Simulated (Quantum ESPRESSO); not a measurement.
# BN (F-43m): potentials for phonons, part 2 of 3

Wanted: the same phonon run on BN (F-43m) at several levels.

Quantum ESPRESSO 7.5; DFT LDA, scalar-relativistic, plane waves, PseudoDojo norm-conserving pseudopotentials.

So far. Step 2 (A first look): A gap of 4.4 eV opens on this mesh, so the crystal is taken as an insulator; the start stands at -14 GPa. Step 4 (Self-consistent run for the response): The cell stands at 0.026 GPa, close enough for phonons.

## Step 5: Linear response at Γ

At q = 0 one unit cell holds all displacements; symmetry groups them into irreducible representations that are solved one by one. The response to a field gives ε∞ and the Born charges, which polar modes need.

Input file ph.in:

```
phonons
&inputph
   prefix = 'x'
   outdir = './tmp'
   fildyn = 'g.dyn'
   tr2_ph = 1.0d-18
   epsil = .true.
/
0.000000000000 0.000000000000 0.000000000000
```

Command:

```sh
OMP_NUM_THREADS=1 mpirun -n 4 ph.x -nk 4 -in ph.in > ph.out
```

The program printed:

```text
[banners, grids, parts of the stress and lines that vanish by symmetry left out]
[banner, memory and clock lines left out]
Program PHONON v.7.5

     ./tmp/x.save/

     IMPORTANT: XC functional enforced from input :
     Exchange-correlation= PW
                           (   1   4   0   0   0   0   0)
     Any further DFT definition will be discarded
     Please, verify this is what you really want

     G-vector sticks info

     Reading collected, re-writing distributed wavefunctions in ./tmp/

     Number and degeneracy of irreps per q-point
       N         xq(1)         xq(2)         xq(3)   N irreps
       1   0.000000000   0.000000000   0.000000000       2
        3   3

     Calculation of q =    0.0000000   0.0000000   0.0000000

     phonons

     bravais-lattice index     =            0
     lattice parameter (alat)  =       4.7855  a.u.
     unit-cell volume          =      77.4942 (a.u.)^3
     number of atoms/cell      =            2
     number of atomic types    =            2
     kinetic-energy cut-off    =      84.0000  Ry
     charge density cut-off    =     336.0000  Ry
     convergence threshold     =      1.0E-18
     beta                      =       0.7000
     number of iterations used =            4
     Exchange-correlation= PW
                           (   1   4   0   0   0   0   0)

     celldm(1)=    4.78551  celldm(2)=    0.00000  celldm(3)=    0.00000
     celldm(4)=    0.00000  celldm(5)=    0.00000  celldm(6)=    0.00000

     crystal axes: (cart. coord. in units of alat)
               a(1) = (  0.0000  0.7071  0.7071 )
               a(2) = (  0.7071  0.0000  0.7071 )
               a(3) = (  0.7071  0.7071  0.0000 )

     reciprocal axes: (cart. coord. in units 2 pi/alat)
               b(1) = ( -0.7071  0.7071  0.7071 )
               b(2) = (  0.7071 -0.7071  0.7071 )
               b(3) = (  0.7071  0.7071 -0.7071 )

     Atoms inside the unit cell:

     Cartesian axes

     site n.  atom      mass           positions (alat units)
        1  B      10.8100   tau(    1) = (    0.00000    0.00000    0.00000  )
        2  N      14.0070   tau(    2) = (    1.06066    1.06066    1.06066  )

     Computing dynamical matrix for
                    q = (   0.0000000   0.0000000   0.0000000 )

     25 Sym.Ops. (with q -> -q+G )

     G cutoff =  194.9107  (   7991 G-vectors)     FFT grid: ( 27, 27, 27)
     number of k points=    47
                       cart. coord. in units 2pi/alat
        k(    1) = (   0.0000000   0.0000000   0.0000000), wk =   0.0020000
        k(    2) = (   0.0707107   0.0707107  -0.0707107), wk =   0.0160000
        k(    3) = (   0.1414214   0.1414214  -0.1414214), wk =   0.0160000
        [... further k-points left out ...]

     PseudoPot. # 1 for B  read from file:
     ./pseudo/B.upf
     Pseudo is Norm-conserving + core correction, Zval =  3.0
     Using radial grid of 1498 points,  4 beta functions with:
                l(1) =   0
                l(2) =   0
                l(3) =   1
                l(4) =   1

     PseudoPot. # 2 for N  read from file:
     ./pseudo/N.upf
     Pseudo is Norm-conserving + core correction, Zval =  5.0
     Using radial grid of 1058 points,  4 beta functions with:
                l(1) =   0
                l(2) =   0
                l(3) =   1
                l(4) =   1

     Mode symmetry, T_d (-43m)  point group:

     Electric field:
     Dielectric constant
     Born effective charges as d Force / d E

     Atomic displacements:
     There are    2 irreducible representations

     Representation     1      3 modes -  To be done

     Representation     2      3 modes -  To be done

     Alpha used in Ewald sum =   2.8000

     Electric Fields Calculation

      iter #   1   av.it.:   6.6
      thresh= 1.000E-02 alpha_mix =  0.700 |ddv_scf|^2 =  4.982E-08

      iter #   2   av.it.:  10.7
      thresh= 2.232E-05 alpha_mix =  0.700 |ddv_scf|^2 =  4.938E-10

      iter #   3   av.it.:  11.0
      thresh= 2.222E-06 alpha_mix =  0.700 |ddv_scf|^2 =  2.579E-11

      iter #   4   av.it.:  11.1
      thresh= 5.079E-07 alpha_mix =  0.700 |ddv_scf|^2 =  9.148E-14

      iter #   5   av.it.:  10.3
      thresh= 3.025E-08 alpha_mix =  0.700 |ddv_scf|^2 =  1.931E-16

      iter #   6   av.it.:  10.8
      thresh= 1.390E-09 alpha_mix =  0.700 |ddv_scf|^2 =  1.860E-18

      iter #   7   av.it.:  10.9
      thresh= 1.364E-10 alpha_mix =  0.700 |ddv_scf|^2 =  6.842E-21

     End of electric fields calculation

          Dielectric constant in cartesian axis

          (       4.508443394      -0.000000000       0.000000000 )
          (      -0.000000000       4.508443394      -0.000000000 )
          (       0.000000000      -0.000000000       4.508443394 )

          Effective charges (d Force / dE) in cartesian axis without acoustic sum rule applied (asr)

           atom    1  B     Mean Z*:        1.87823
      Ex  (        1.87823       -0.00000       -0.00000 )
      Ey  (       -0.00000        1.87823       -0.00000 )
      Ez  (       -0.00000       -0.00000        1.87823 )
           atom    2  N     Mean Z*:       -1.87878
      Ex  (       -1.87878        0.00000        0.00000 )
      Ey  (        0.00000       -1.87878        0.00000 )
      Ez  (        0.00000        0.00000       -1.87878 )

          Effective charges Sum: Mean:       -0.00055
             -0.00055        0.00000        0.00000
              0.00000       -0.00055        0.00000
              0.00000        0.00000       -0.00055

          Effective charges (d Force / dE) in cartesian axis with asr applied:
           atom    1  B     Mean Z*:        1.87851
      E*x (        1.87851       -0.00000       -0.00000 )
      E*y (       -0.00000        1.87851       -0.00000 )
      E*z (       -0.00000       -0.00000        1.87851 )
           atom    2  N     Mean Z*:       -1.87851
      E*x (       -1.87851        0.00000        0.00000 )
      E*y (        0.00000       -1.87851        0.00000 )
      E*z (        0.00000        0.00000       -1.87851 )

     Representation #   1 modes #   1   2   3

     Self-consistent Calculation

      iter #   1   av.it.:   7.7
      thresh= 1.000E-02 alpha_mix =  0.700 |ddv_scf|^2 =  1.182E-06

      iter #   2   av.it.:  11.1
      thresh= 1.087E-04 alpha_mix =  0.700 |ddv_scf|^2 =  3.552E-09

      iter #   3   av.it.:  11.1
      thresh= 5.960E-06 alpha_mix =  0.700 |ddv_scf|^2 =  2.483E-10

      iter #   4   av.it.:  11.2
      thresh= 1.576E-06 alpha_mix =  0.700 |ddv_scf|^2 =  1.327E-12

      iter #   5   av.it.:  10.9
      thresh= 1.152E-07 alpha_mix =  0.700 |ddv_scf|^2 =  1.451E-14

      iter #   6   av.it.:  11.1
      thresh= 1.205E-08 alpha_mix =  0.700 |ddv_scf|^2 =  2.394E-17

      iter #   7   av.it.:  10.8
      thresh= 4.893E-10 alpha_mix =  0.700 |ddv_scf|^2 =  1.288E-18

      iter #   8   av.it.:  11.0
      thresh= 1.135E-10 alpha_mix =  0.700 |ddv_scf|^2 =  2.363E-21

     End of self-consistent calculation

     Convergence has been achieved

     Representation #   2 modes #   4   5   6

     Self-consistent Calculation

      iter #   1   av.it.:   6.3
      thresh= 1.000E-02 alpha_mix =  0.700 |ddv_scf|^2 =  3.619E-08

      iter #   2   av.it.:  10.8
      thresh= 1.902E-05 alpha_mix =  0.700 |ddv_scf|^2 =  8.054E-10

      iter #   3   av.it.:  10.8
      thresh= 2.838E-06 alpha_mix =  0.700 |ddv_scf|^2 =  1.551E-11

      iter #   4   av.it.:  10.7
      thresh= 3.938E-07 alpha_mix =  0.700 |ddv_scf|^2 =  3.217E-13

      iter #   5   av.it.:  10.7
      thresh= 5.672E-08 alpha_mix =  0.700 |ddv_scf|^2 =  8.565E-16

      iter #   6   av.it.:  11.3
      thresh= 2.927E-09 alpha_mix =  0.700 |ddv_scf|^2 =  1.528E-18

      iter #   7   av.it.:  10.4
      thresh= 1.236E-10 alpha_mix =  0.700 |ddv_scf|^2 =  1.140E-19

     End of self-consistent calculation

     Convergence has been achieved

     Number of q in the star =    1
     List of q in the star:
          1   0.000000000   0.000000000   0.000000000

          Dielectric constant in cartesian axis

          (       4.508443394      -0.000000000       0.000000000 )
          (      -0.000000000       4.508443394      -0.000000000 )
          (       0.000000000      -0.000000000       4.508443394 )

          Effective charges (d Force / dE) in cartesian axis without acoustic sum rule applied (asr)

           atom    1  B     Mean Z*:        1.87823
      Ex  (        1.87823       -0.00000       -0.00000 )
      Ey  (       -0.00000        1.87823       -0.00000 )
      Ez  (       -0.00000       -0.00000        1.87823 )
           atom    2  N     Mean Z*:       -1.87878
      Ex  (       -1.87878        0.00000        0.00000 )
      Ey  (        0.00000       -1.87878        0.00000 )
      Ez  (        0.00000        0.00000       -1.87878 )

          Effective charges Sum: Mean:       -0.00055
             -0.00055        0.00000        0.00000
              0.00000       -0.00055        0.00000
              0.00000        0.00000       -0.00055

          Effective charges (d Force / dE) in cartesian axis with asr applied:
           atom    1  B     Mean Z*:        1.87851
      E*x (        1.87851       -0.00000       -0.00000 )
      E*y (       -0.00000        1.87851       -0.00000 )
      E*z (       -0.00000       -0.00000        1.87851 )
           atom    2  N     Mean Z*:       -1.87851
      E*x (       -1.87851        0.00000        0.00000 )
      E*y (        0.00000       -1.87851        0.00000 )
      E*z (        0.00000        0.00000       -1.87851 )

     Diagonalizing the dynamical matrix

     q = (    0.000000000   0.000000000   0.000000000 )

 **************************************************************************
     freq (    1) =       0.045171 [THz] =       1.506732 [cm-1]
     freq (    2) =       0.045171 [THz] =       1.506732 [cm-1]
     freq (    3) =       0.045171 [THz] =       1.506732 [cm-1]
     freq (    4) =      32.037992 [THz] =    1068.672389 [cm-1]
     freq (    5) =      32.037992 [THz] =    1068.672389 [cm-1]
     freq (    6) =      32.037992 [THz] =    1068.672389 [cm-1]
 **************************************************************************

     Mode symmetry, T_d (-43m)  point group:

     freq (   1-   3) =          1.5  [cm-1]   --> T_2  G_15 P_4   I+R
     freq (   4-   6) =       1068.7  [cm-1]   --> T_2  G_15 P_4   I+R
```

Run time: 14 s. Hardware: 4 MPI ranks of Intel Xeon Platinum 8559C (Emerald Rapids), shared host.

Numbers from this step:

```
miss of the charge sum rule                                       : 5.50e-4 e
largest acoustic frequency at the zone centre before the sum rule : 1.51 cm⁻¹
highest optical zone-centre mode (no LO-TO term)                  : 1069 cm⁻¹
lowest optical zone-centre mode                                   : 1069 cm⁻¹
mean high-frequency dielectric constant                           : 4.508
largest Born charge in size (third of the trace)                  : 1.879 e
```

Born charge (rows field, columns displacement), before the sum rule (e), principal values of the symmetric part by kind of site:

```
atom  atoms with these values    low  middle   high   mean
  B1                        1   1.88    1.88   1.88   1.88
  N2                        1  -1.88   -1.88  -1.88  -1.88
```

In full for B1:

```
1.88 0.00 0.00
0.00 1.88 0.00
0.00 0.00 1.88
```

High-frequency dielectric tensor:

```
4.51 0.00 0.00
0.00 4.51 0.00
0.00 0.00 4.51
```

The acoustic modes at Γ come out as far as 1.5 cm⁻¹ from zero, where they should vanish, a small numerical error; the Born charges miss their sum rule by 5.5e-4 e, which is good.

## Step 6: Modes with the sum rule

A rigid shift of the crystal must cost nothing, but grids and finite bases break this; the acoustic sum rule is imposed before the matrix is diagonalised again. With Born charges the intensities follow, and the static dielectric tensor.

Input file dynmat.in:

```
&input
   fildyn = 'g.dyn'
   asr = 'simple'
   fileig = 'dynmat.eig'
   lperm = .true.
/
```

Command:

```sh
dynmat.x -in dynmat.in > dynmat.out
```

The program printed:

```text
[banner, memory and clock lines left out]
Program DYNMAT v.7.5

     Reading Dynamical Matrix from file g.dyn
     ...Force constants read
     ...epsilon and Z* read
     A direction for q was not specified:TO-LO splitting will be absent

     Polarizability (A^3 units)
     multiply by 0.460940 for Clausius-Mossotti correction
         3.206102   -0.000000    0.000000
        -0.000000    3.206102   -0.000000
         0.000000   -0.000000    3.206102

     IR activities are in (D/A)^2/amu units

# mode   [cm-1]    [THz]      IR
    1      0.00    0.0000    0.0000
    2      0.00    0.0000    0.0000
    3      0.00    0.0000    0.0000
    4   1068.67   32.0380   13.3436
    5   1068.67   32.0380   13.3436
    6   1068.67   32.0380   13.3436

Electronic dielectric permittivity tensor (relative, adimensional)
         4.508443   -0.000000    0.000000
        -0.000000    4.508443   -0.000000
         0.000000   -0.000000    4.508443

 ... with zone-center polar mode contributions
         6.678467    0.000000    0.000000
         0.000000    6.678467    0.000000
         0.000000    0.000000    6.678467
```

It took 0.65 s on 1 thread.

Numbers from this step:

| Property | Result |
| --- | --- |
| mean static dielectric constant | 6.678 |

Unit eigenvectors of the mass-weighted matrix after the sum rule; no LO-TO term. The modes at Γ (shares of kinetic energy by element, %):

```
mode  frequency (cm⁻¹)  symmetry  B %  N %
   1               0.0  acoustic   44   56
   2               0.0  acoustic   44   56
   3               0.0  acoustic   44   56
   4            1068.7        T2   56   44
   5            1068.7        T2   56   44
   6            1068.7        T2   56   44
```

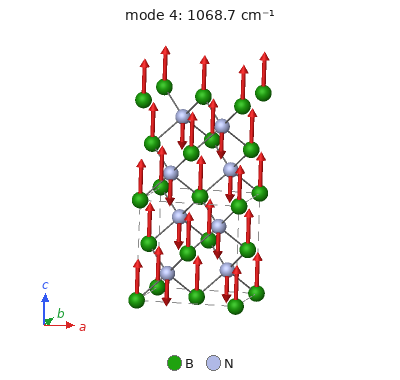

Displacement patterns of mode 4 at Γ; arrows are exaggerated. Bonds to atoms that aren't drawn are left out. 1×1×2 conventional cells are drawn. Some periodic images of atoms are drawn too.

Degenerate modes summed, no LO-TO term. Lines of the infrared spectrum (strongest = 100):

```
position (cm⁻¹)  lines merged  label  IR intensity, relative
           1069             3     T2                     100
```

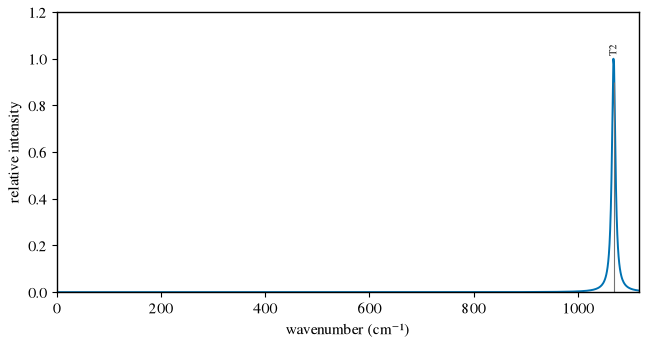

The infrared spectrum, broadened with Lorentzians of width 8 cm⁻¹; bars mark the lines.

Static dielectric tensor (ions relaxed, fixed cell):

```
6.68 0.00 0.00
0.00 6.68 0.00
0.00 0.00 6.68
```

The rule moves no optical mode by more than 0.1 cm⁻¹.

## Step 7: The LO-TO splitting (1 0 0)

A longitudinal polar mode sets up a macroscopic field that stiffens it; the term hangs on the direction from which q goes to zero.

Input file dynmat.in:

```
&input
   fildyn = 'g.dyn'
   asr = 'simple'
   fileig = 'dynmat.eig'
   q(1) = 1.0
   q(2) = 0.0
   q(3) = 0.0
/
```

Command:

```sh
dynmat.x -in dynmat.in > dynmat.out
```

The program printed:

```text
[banner, memory and clock lines left out]
Program DYNMAT v.7.5

     Reading Dynamical Matrix from file g.dyn
     ...Force constants read
     ...epsilon and Z* read

     Polarizability (A^3 units)
     multiply by 0.460940 for Clausius-Mossotti correction
         3.206102   -0.000000    0.000000
        -0.000000    3.206102   -0.000000
         0.000000   -0.000000    3.206102

     IR activities are in (D/A)^2/amu units

# mode   [cm-1]    [THz]      IR
    1     -0.00   -0.0000    0.0000
    2      0.00    0.0000    0.0000
    3      0.00    0.0000    0.0000
    4   1068.67   32.0380   13.3436
    5   1068.67   32.0380   13.3436
    6   1300.68   38.9933   13.3436
```

Elapsed: 0.65 s, on 1 thread.

Numbers from this step:

```yaml
highest_mode_moved_by_the_lo_to_term: 1301 cm⁻¹
```

Zone-centre frequencies as printed; negative means imaginary. Modes:

```
mode  frequency (cm⁻¹)
   1                 0
   2                 0
   3                 0
   4              1069
   5              1069
   6              1301
```

The field moves one mode, from 1069 to 1301 cm⁻¹; the others stay.

## Step 8: Relaxation, LDA, GBRV ultrasoft

Each level has its own equilibrium cell, and frequencies belong to that cell.

The potential files change with the level, under the same file names as before.

This step: DFT LDA, scalar-relativistic, plane waves, GBRV ultrasoft pseudopotentials (Quantum ESPRESSO 7.5).

Input file relax.in:

```
&control
   calculation = 'vc-relax'
   prefix = 'x'
   outdir = './tmp'
   pseudo_dir = './pseudo'
   tprnfor = .true.
   tstress = .true.
   forc_conv_thr = 2.0d-05
   etot_conv_thr = 1.0d-07
   nstep = 40
/
&system
   ibrav = 0
   nat = 2
   ntyp = 2
   ecutwfc = 54
   ecutrho = 324.0
   occupations = 'fixed'
   nbnd = 6
/
&electrons
   conv_thr = 1.0d-11
   mixing_beta = 0.7
   electron_maxstep = 100
/
&ions
/
&cell
   press_conv_thr = 0.2
/
ATOMIC_SPECIES
 B      10.8100  B.upf
 N      14.0070  N.upf
CELL_PARAMETERS angstrom
     0.000000000    1.790664541    1.790664541
     1.790664541    0.000000000    1.790664541
     1.790664541    1.790664541    0.000000000
ATOMIC_POSITIONS crystal
 B      0.000000000   0.000000000   0.000000000
 N      0.750000000   0.750000000   0.750000000
K_POINTS automatic
 10 10 10 0 0 0
```

Command:

```sh
OMP_NUM_THREADS=1 mpirun -n 4 pw.x -nk 4 -in relax.in > relax.out
```

The program printed:

```text
[banners, grids, parts of the stress and lines that vanish by symmetry left out]
[banner, memory and clock lines left out]
Program PWSCF v.7.5

[...]
kinetic-energy cutoff     =      54.0000  Ry
     charge density cutoff     =     324.0000  Ry
     scf convergence threshold =      1.0E-11
[...]
energy convergence thresh.=      1.0E-07
     force convergence thresh. =      2.0E-05
     press convergence thresh. =      2.0E-01
     Exchange-correlation= SLA  PZ   NOGX NOGC
                           (   1   1   0   0   0   0   0)
[...]
24 Sym. Ops. (no inversion) found
[...]
number of k points=    47
[...]
End of self-consistent calculation
[...]
highest occupied, lowest unoccupied level (ev):    11.3750   15.7547
!    total energy              =     -26.74393299 Ry
[...]
convergence has been achieved in  11 iterations
[...]
scf convergence threshold =      1.0E-13
[...]
press convergence thresh. =      2.0E-01
     Exchange-correlation= SLA  PZ   NOGX NOGC
                           (   1   1   0   0   0   0   0)
[...]
24 Sym. Ops. (no inversion) found
[...]
number of k points=    47
[...]
c_bands:  1 eigenvalues not converged
     c_bands:  2 eigenvalues not converged
[...]
End of self-consistent calculation
[...]
highest occupied, lowest unoccupied level (ev):    11.3410   15.7182
!    total energy              =     -26.74393955 Ry
[...]
convergence has been achieved in  11 iterations
[...]
atom    1 type  1   force =     0.00000000    0.00000000    0.00000000
     atom    2 type  2   force =    -0.00000000    0.00000000    0.00000000
     Total force =     0.000000     Total SCF correction =     0.000000
[...]
total   stress  (Ry/bohr**3)                   (kbar)     P=        0.02
[...]
XML data file, charge density, pseudopotentials, collected wavefunctions
```

Wall time 3.8 s (4 MPI ranks); 14 s of CPU time.

Little changed from the start: no atom moved by 0.005 Å and no cell edge by 0.1 %.

This step gave:

- volume per atom: 5.754 Å³
- pressure: 0.002 GPa
- gap on the k-mesh: 4.377 eV

The volume changes by +0.2 % from the cell with which this run began.

## Step 9: Ground state, LDA, GBRV ultrasoft

Input file scf.in:

```
&control
   calculation = 'scf'
   prefix = 'x'
   outdir = './tmp'
   pseudo_dir = './pseudo'
   tprnfor = .true.
   tstress = .true.
/
&system
   ibrav = 0
   nat = 2
   ntyp = 2
   ecutwfc = 45.0
   ecutrho = 270.0
   occupations = 'fixed'
   nbnd = 6
/
&electrons
   conv_thr = 1.0d-12
   mixing_beta = 0.7
   electron_maxstep = 100
/
ATOMIC_SPECIES
 B      10.8100  B.upf
 N      14.0070  N.upf
CELL_PARAMETERS angstrom
     0.000000000    1.791905782    1.791905782
     1.791905782    0.000000000    1.791905782
     1.791905782    1.791905782    0.000000000
ATOMIC_POSITIONS crystal
 B      0.000000000   0.000000000   0.000000000
 N      0.750000000   0.750000000   0.750000000
K_POINTS automatic
 10 10 10 0 0 0
```

Command:

```sh
OMP_NUM_THREADS=1 mpirun -n 4 pw.x -nk 4 -in scf.in > scf.out
```

The program printed:

```text
[banners, grids, parts of the stress and lines that vanish by symmetry left out]
[banner, memory and clock lines left out]
Program PWSCF v.7.5

[...]
kinetic-energy cutoff     =      45.0000  Ry
     charge density cutoff     =     270.0000  Ry
     scf convergence threshold =      1.0E-12
[...]
Exchange-correlation= SLA  PZ   NOGX NOGC
                           (   1   1   0   0   0   0   0)
[...]
24 Sym. Ops. (no inversion) found
[...]
number of k points=    47
[...]
End of self-consistent calculation
[...]
highest occupied, lowest unoccupied level (ev):    11.3421   15.7188
!    total energy              =     -26.74353527 Ry
[...]
convergence has been achieved in  13 iterations
[...]
atom    1 type  1   force =    -0.00000000    0.00000000   -0.00000000
     atom    2 type  2   force =     0.00000000    0.00000000    0.00000000
     Total force =     0.000000     Total SCF correction =     0.000000
[...]
total   stress  (Ry/bohr**3)                   (kbar)     P=        2.76
[...]
XML data file, charge density, pseudopotentials, collected wavefunctions
```

Run time: 2 s. Hardware: 4 MPI ranks.

This step gave:

- pressure: 0.2760 GPa

(Continued in part 3 of 3.)

[Host names and launcher messages were left out of these logs when they were recorded.]

[Logs are printed without paths, hosts, clocks, repeated set-up lines and the standing remarks that a program may print on its own settings, such as how far it seeks lower states.]

[Hosts, paths, dates, database ids (printed as entryN), source tags and the programs' standing remarks are cut or masked in the printed files.]
